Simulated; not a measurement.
# Band structure of AgCl

Chlorargyrite (AgCl) (space group Fm3̄m, No. 225); a = 5.470 Å. The bands below were calculated with the LDA functional (a plane-wave cutoff of 588 eV and 8 × 8 × 8 k-points). Dots are the computed points. Zero is the top of the valence band.

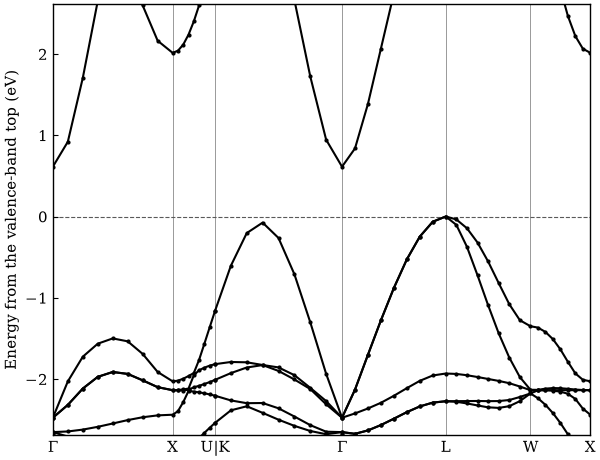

Along this path the valence-band top lies at L and the conduction-band bottom at Γ. That makes an indirect gap of 0.61 eV. Vertical transitions start at 2.88 eV, between Γ and K (about 13 % of the way from Γ). Gaps from LDA tend to fall short of measured ones, often by a third or more. Spin–orbit coupling isn't included.

| point | highest filled (eV) | lowest empty (eV) | difference (eV) |
| --- | --- | --- | --- |
| Γ | −2.48 | 0.61 | 3.09 |
| X | −2.03 | 2.01 | 4.04 |
| U | −1.16 | 3.33 | 4.50 |
| K | −1.16 | 3.33 | 4.50 |
| L | 0.00 | 3.84 | 3.84 |
| W | −1.35 | 4.03 | 5.38 |

Some of these levels lie outside the frame of the plot.

Wall times of the underlying runs (LDA, AgCl, 2 atoms, k-mesh 8×8×8, cutoff 588 eV), all on 4 threads of Arm Neoverse V1, shared host:

| run | dense mesh | wall time |
| --- | --- | --- |
| SCF | – | 0.89 s |
| SCF, dense-mesh levels and bands, from a saved state | 18×18×18 | 3.1 s |
